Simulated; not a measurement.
# Charge state +1 of Br_F in Cs2SiF6 (Fm-3m)

How does the lattice of Cs2SiF6 (Fm-3m) respond to Br_F at charge +1, and which states lie at the filling edge? The model is a cell of 36 host atoms with 1 F taken out and 1 Br put in.

Calculated with an electronic-structure code; plane-wave PAW DFT, PBEsol; relaxation and single points of a defect supercell at fixed charge in a uniform background.

### 1. The starting structure

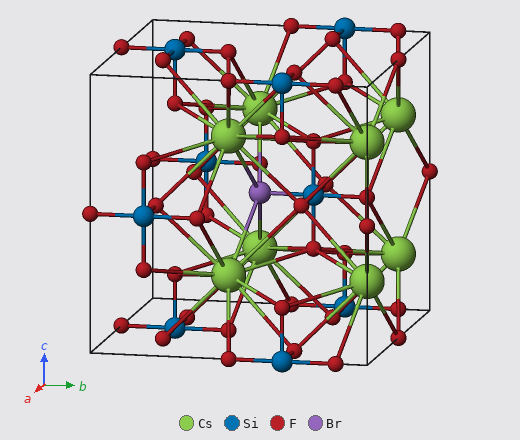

The cell as given, slightly off an axis (caesium green, silicon blue, fluorine red, bromine purple). Some periodic images of atoms are drawn too.

The cell holds 36 atoms: 8 Cs, 4 Si, 23 F and 1 Br. Its edges and angles: a = 8.845 Å, b = 8.845 Å, c = 8.845 Å, α = 90.0°, β = 90.0°, γ = 90.0°. It derives from Cs2SiF6 (space group Fm-3m). Nearest the centre at fractional (0.500, 0.807, 0.500): Br16 at 0.00 Å, Si11 at 1.71 Å, F23 at 2.42 Å, F19 at 2.42 Å, F29 at 2.42 Å, F35 at 2.42 Å, Cs2 at 3.17 Å, Cs8 at 3.17 Å. The cell carries charge +1.

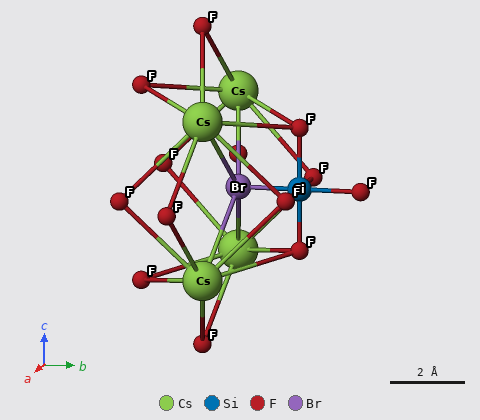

The atoms within 5 Å of the centre.

Screening for the image-charge correction: ε∞ = 2.06, ε0 = 5.66, from a response run on this crystal (DFPT, PBEsol) at that run's own cell.

The cell's shortest repeat is 8.8 Å.

The run is spin-polarised, with the moment locked to 1 μB.

### 2. Geometry, PBEsol

Random displacements of about 0.08 Å break the site symmetry at the start, so that the relaxation can reach a distorted minimum if there is one. Forces are taken at one point at (¼, ¼, ¼). The cell holds 1 electron fewer than the neutral one, with a uniform background that keeps it neutral on the whole. The electron count is odd, so at least one spin is unpaired; this run locks the moment at 1 μB.

qp1_M1.relax/input.yaml reads:

```yaml
crystal:
  lattice:
    - [8.845254, 0.0, 0.0]
    - [0.0, 8.845254, 0.0]
    - [0.0, 0.0, 8.845254]
  atoms:
    - { symbol: Cs, position: [0.25, 0.25, 0.75] }
    - { symbol: Cs, position: [0.25, 0.75, 0.25] }
    - { symbol: Cs, position: [0.75, 0.25, 0.25] }
    - { symbol: Cs, position: [0.75, 0.75, 0.75] }
    - { symbol: Cs, position: [0.25, 0.25, 0.25] }
    - { symbol: Cs, position: [0.25, 0.75, 0.75] }
    - { symbol: Cs, position: [0.75, 0.25, 0.75] }
    - { symbol: Cs, position: [0.75, 0.75, 0.25] }
    - { symbol: Si, position: [0.0, 0.0, 0.0] }
    - { symbol: Si, position: [0.0, 0.5, 0.5] }
    - { symbol: Si, position: [0.5, 0.0, 0.5] }
    - { symbol: Si, position: [0.5, 0.5, 0.0] }
    - { symbol: F, position: [0.0, 0.30692113, 0.5] }
    - { symbol: F, position: [0.0, 0.80692113, 0.0] }
    - { symbol: F, position: [0.5, 0.30692113, 0.0] }
    - { symbol: F, position: [0.5, 0.80692113, 0.5] }
    - { symbol: F, position: [0.0, 0.0, 0.19307887] }
    - { symbol: F, position: [0.0, 0.5, 0.69307887] }
    - { symbol: F, position: [0.5, 0.0, 0.69307887] }
    - { symbol: F, position: [0.5, 0.5, 0.19307887] }
    - { symbol: F, position: [0.0, 0.0, 0.80692113] }
    - { symbol: F, position: [0.0, 0.5, 0.30692113] }
    - { symbol: F, position: [0.5, 0.0, 0.30692113] }
    - { symbol: F, position: [0.5, 0.5, 0.80692113] }
    - { symbol: F, position: [0.0, 0.19307887, 0.0] }
    - { symbol: F, position: [0.0, 0.69307887, 0.5] }
    - { symbol: F, position: [0.5, 0.19307887, 0.5] }
    - { symbol: F, position: [0.5, 0.69307887, 0.0] }
    - { symbol: F, position: [0.30692113, 0.0, 0.5] }
    - { symbol: F, position: [0.30692113, 0.5, 0.0] }
    - { symbol: F, position: [0.80692113, 0.0, 0.0] }
    - { symbol: F, position: [0.80692113, 0.5, 0.5] }
    - { symbol: F, position: [0.19307887, 0.0, 0.0] }
    - { symbol: F, position: [0.19307887, 0.5, 0.5] }
    - { symbol: F, position: [0.69307887, 0.0, 0.5] }
    - { symbol: F, position: [0.69307887, 0.5, 0.0] }
  supercell: [1, 1, 1]
  defects: [{ substitution: { at: 15, symbol: Br } }]
total_charge: 1
basis:
  ecutwfc: 420
  xc_grid: 2
hamiltonian:
  xc: pbesol
kpoints:
  mp_grid: { grid: [1, 1, 1], shift: [0.25, 0.25, 0.25] }
magnetization:
  spin_polarized: true
  initial_magnetization: 1
  spin_locking: { lock_magnetization: hard }
scf:
  occupations: { method: fixed }
  max_iter: 100
output:
  forces: true
  charged_corrections: { epsilon: 2.06, static_epsilon: 5.66 }
relax:
  f_tol: 0.02
  max_steps: 80
  random_displacement: { amplitude: 0.08, seed: 3943 }
checkpoint:
  write: "../qp1_M1.relax.run"
  compress: false
  write_wavefunctions: true
  write_every: 100000
```

On the command line:

```console
$ dft run input.yaml --threads 4 --pin off --max-ram 13189MiB --backend cpu --events-out ev --progress --plain --runs-dir out
```

Numbers of over 12 decimals in the logs are rounded to 6 here.

Log:

```text
[... repeated set-up lines and file paths are left out, and long positions are rounded to six places ...]
Engine: dft, aarch64-unknown-linux-gnu
Pseudopotentials: kind: paw
Pseudopotential: Cs, paw, valence charge 9, recommended cutoff 420 eV (normal), Cs.paw
Pseudopotential: Si, paw, valence charge 4, recommended cutoff 420 eV (normal), Si.paw
Pseudopotential: F, paw, valence charge 7, recommended cutoff 420 eV (normal), F.paw
Pseudopotential: Br, paw, valence charge 7, recommended cutoff 420 eV (normal), Br.paw
Functional definition: PBEsol
  exchange = pbesol_x
  correlation = pbesol_c
Crystal: 36 atoms, lattice volume = 692.040 Å³
Basis set: ecut = 420 eV, 13517 PW (Γ), exchange–correlation on 120×120×120 points (8 copies of the dense FFT grid, shifted against one another)
Bands: 164, of which v1, the nominal top of the filled ones, is band 128 counted from 1 (127 counted from 0)
Symmetry: 1 space group operations
k-points: 1
Non-local potential: Cs, projectors of the file, l = 0: 3, l = 1: 2, l = 2: 2, l = 3: 2
Non-local potential: Si, projectors of the file, l = 0: 2, l = 1: 2, l = 2: 2
Non-local potential: F, projectors of the file, l = 0: 2, l = 1: 2, l = 2: 1
Non-local potential: Br, projectors of the file, l = 0: 2, l = 1: 2, l = 2: 2
PAW form: soft (Blöchl's): semilocal exchange-correlation on the pseudo side does not see the compensation charge
PAW frozen core: Cs, regenerated for the run's functional, and the local potential with it (the file was generated under x = pbe(κ = 0.804, μ = 0.219515), c = pbe(β = 0.066725))
PAW frozen core: Si, regenerated for the run's functional, and the local potential with it (the file was generated under x = pbe(κ = 0.804, μ = 0.219515), c = pbe(β = 0.066725))
PAW frozen core: F, regenerated for the run's functional, and the local potential with it (the file was generated under x = pbe(κ = 0.804, μ = 0.219515), c = pbe(β = 0.066725))
PAW frozen core: Br, regenerated for the run's functional, and the local potential with it (the file was generated under x = pbe(κ = 0.804, μ = 0.219515), c = pbe(β = 0.066725))
PAW one-centre angular grid: Cs, 194 points (default); XC on 64 Gauss nodes
PAW one-centre angular grid: Si, 110 points (default); XC on 64 Gauss nodes
PAW one-centre angular grid: F, 110 points (default); XC on 64 Gauss nodes
PAW one-centre angular grid: Br, 110 points (default); XC on 64 Gauss nodes
Initial density: superposition of atomic densities (chi_scale 0.1, normalization cell, long waves kept (reshape's long-wave potential 0.21 eV rms))
Starting moments: Σ|m| = 1 μB on 36 of 36 sites
Initial wavefunctions: pseudopotential atomic-orbital guess
Functional: x = pbesol(κ = 0.804, μ = 0.123457), c = pbesol(β = 0.046)
[...]
SCF iter   8: F=—  HF=-68362.532149 eV  |F-HF|=—  |Δ(HF+E_count)|=   1.34e-1  Δρ=8.93e-3 (↑2.28e-3 ↓8.93e-3)  dr2=6.05e-1  dr2_m=1.12e-1  M=1.000 μB ∫|m|=1.095 μB  β_m=0.58  ethr=8.82e-4  ⟨swp⟩=2.0  Hψ=359  notcnv=0  defer=69
SCF iter   9: F=—  HF=-68362.495732 eV  |F-HF|=—  |Δ(HF+E_count)|=   3.64e-2  Δρ=7.82e-3 (↑1.56e-3 ↓7.82e-3)  dr2=4.74e-1  dr2_m=9.15e-2  M=1.000 μB ∫|m|=1.093 μB  β_m=0.55  ethr=2.37e-4  ⟨swp⟩=3.0  Hψ=425  notcnv=0  defer=69
SCF iter  10: F=—  HF=-68362.469414 eV  |F-HF|=—  |Δ(HF+E_count)|=   2.63e-2  Δρ=9.41e-3 (↑6.65e-4 ↓9.41e-3)  dr2=7.30e-1  dr2_m=1.45e-1  M=1.000 μB ∫|m|=1.088 μB  β_m=0.78  ethr=1.86e-4  ⟨swp⟩=2.0  Hψ=484  notcnv=0  defer=69
[...]
SCF iter  91: F=-68362.307811 eV  HF=-68362.457196 eV  |F-HF|=1.49e-1  |Δ(HF+E_count)|=   4.77e-6  Δρ=6.13e-3 (↑3.06e-6 ↓6.13e-3)  dr2=2.19e-1  dr2_m=5.95e-2  M=1.000 μB ∫|m|=1.066 μB  β_m=0.00  ethr=2.81e-6  ⟨swp⟩=1.0  Hψ=267  notcnv=0  defer=62  recentre
SCF iter  92: F=-68362.442452 eV  HF=-68362.457190 eV  |F-HF|=1.47e-2  |Δ(HF+E_count)|=   6.07e-6  Δρ=2.29e-3 (↑3.27e-6 ↓2.29e-3)  dr2=2.88e-2  dr2_m=8.31e-3  M=1.000 μB ∫|m|=1.061 μB  β_m=0.00  ethr=2.81e-6  ⟨swp⟩=1.0  Hψ=267  notcnv=0  defer=62
SCF iter  93: F=-68362.439375 eV  HF=-68362.457189 eV  |F-HF|=1.78e-2  |Δ(HF+E_count)|=   5.01e-8  Δρ=2.46e-3 (↑3.50e-6 ↓2.46e-3)  dr2=3.36e-2  dr2_m=9.61e-3  M=1.000 μB ∫|m|=1.062 μB  β_m=0.00  ethr=2.81e-6  ⟨swp⟩=1.0  Hψ=267  notcnv=0  defer=62
SCF iter  94: F=-68362.449783 eV  HF=-68362.457188 eV  |F-HF|=7.40e-3  |Δ(HF+E_count)|=   1.51e-6  Δρ=1.79e-3 (↑3.96e-6 ↓1.79e-3)  dr2=1.69e-2  dr2_m=5.09e-3  M=1.000 μB ∫|m|=1.061 μB  β_m=0.00  ethr=2.81e-6  ⟨swp⟩=1.0  Hψ=267  notcnv=0  defer=62
SCF iter  95: F=-68362.443543 eV  HF=-68362.457187 eV  |F-HF|=1.36e-2  |Δ(HF+E_count)|=   1.43e-6  Δρ=2.15e-3 (↑4.61e-6 ↓2.15e-3)  dr2=2.51e-2  dr2_m=7.36e-3  M=1.000 μB ∫|m|=1.060 μB  β_m=0.00  ethr=2.81e-6  ⟨swp⟩=1.0  Hψ=267  notcnv=0  defer=62
SCF iter  96: F=-68362.402333 eV  HF=-68362.457214 eV  |F-HF|=5.49e-2  |Δ(HF+E_count)|=   2.74e-5  Δρ=3.72e-3 (↑3.77e-6 ↓3.72e-3)  dr2=8.03e-2  dr2_m=2.19e-2  M=1.000 μB ∫|m|=1.075 μB  β_m=0.00  ethr=2.81e-6  ⟨swp⟩=1.0  Hψ=267  notcnv=0  defer=62  recentre
SCF iter  97: F=-68362.405285 eV  HF=-68362.457202 eV  |F-HF|=5.19e-2  |Δ(HF+E_count)|=   1.19e-5  Δρ=3.60e-3 (↑3.80e-6 ↓3.60e-3)  dr2=7.54e-2  dr2_m=2.05e-2  M=1.000 μB ∫|m|=1.075 μB  β_m=0.00  ethr=2.81e-6  ⟨swp⟩=1.0  Hψ=267  notcnv=0  defer=62  recentre
SCF iter  98: F=-68362.406045 eV  HF=-68362.457191 eV  |F-HF|=5.11e-2  |Δ(HF+E_count)|=   1.13e-5  Δρ=3.57e-3 (↑5.18e-6 ↓3.57e-3)  dr2=7.44e-2  dr2_m=2.02e-2  M=1.000 μB ∫|m|=1.074 μB  β_m=0.00  ethr=2.81e-6  ⟨swp⟩=1.0  Hψ=603  notcnv=0  recentre
SCF iter  99: F=-68362.437330 eV  HF=-68362.457186 eV  |F-HF|=1.99e-2  |Δ(HF+E_count)|=   4.56e-6  Δρ=2.48e-3 (↑4.90e-6 ↓2.48e-3)  dr2=3.41e-2  dr2_m=9.79e-3  M=1.000 μB ∫|m|=1.060 μB  β_m=0.00  ethr=2.81e-6  ⟨swp⟩=1.0  Hψ=603  notcnv=0
SCF iter 100: F=-68362.453353 eV  HF=-68362.457186 eV  |F-HF|=3.83e-3  |Δ(HF+E_count)|=   1.48e-7  Δρ=1.34e-3 (↑4.38e-6 ↓1.34e-3)  dr2=9.01e-3  dr2_m=2.86e-3  M=1.000 μB ∫|m|=1.062 μB  β_m=0.01  ethr=2.81e-6  ⟨swp⟩=1.0  Hψ=603  notcnv=0
Error: did not converge after 100 iterations: dr2 = 9.01e-3 (threshold 1.00e-5), under the density mixer `msr1`, which `scf.mixing.algorithm: auto` chose by the deck's other keys (a typed `msr1` with `scf.mixing.negative_modes: turned` turns such directions [...]
```

The job ended after 59 s (4 threads of Arm Neoverse V2, shared host; peak memory 1.3 GiB).

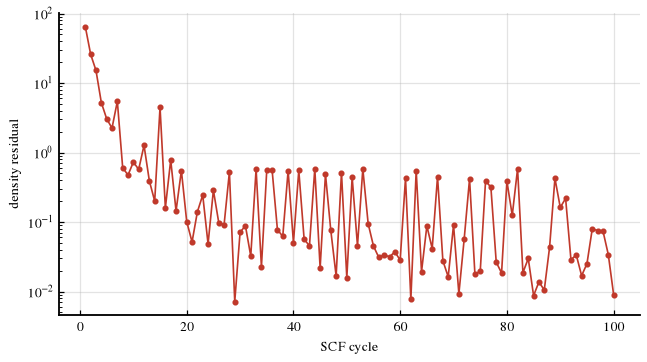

Residual by cycle in this run.

The run stopped without converging, so none of its numbers is a property of the system.

After 100 cycles the residual stands at 0.0090, against 0.44 at cycle 51 and a least value of 0.0072. The cap of 100 cycles in the input ended the loop.

The program's message: “Error: did not converge after 100 iterations: dr2 = 9.01e-3 (threshold 1.00e-5), under the density mixer `msr1`, which `scf.mixing.algorithm: auto` chose by the deck's other keys (a typed `msr1` with …”

(Continued in part 2 of 3.)

[Logs are printed without paths, hosts, clocks, repeated set-up lines and the standing remarks that a program may print on its own settings, such as how far it seeks lower states.]

[Hosts, paths, dates, database ids (printed as entryN), source tags and the programs' standing remarks are cut or masked in the printed files.]

[A defect's name tells the site on which it was built; relaxed atoms can leave that site.]

[For some hosts the program warned that the k-mesh of the response run may be too coarse for force constants and the static dielectric constant; such warnings are not shown here.]
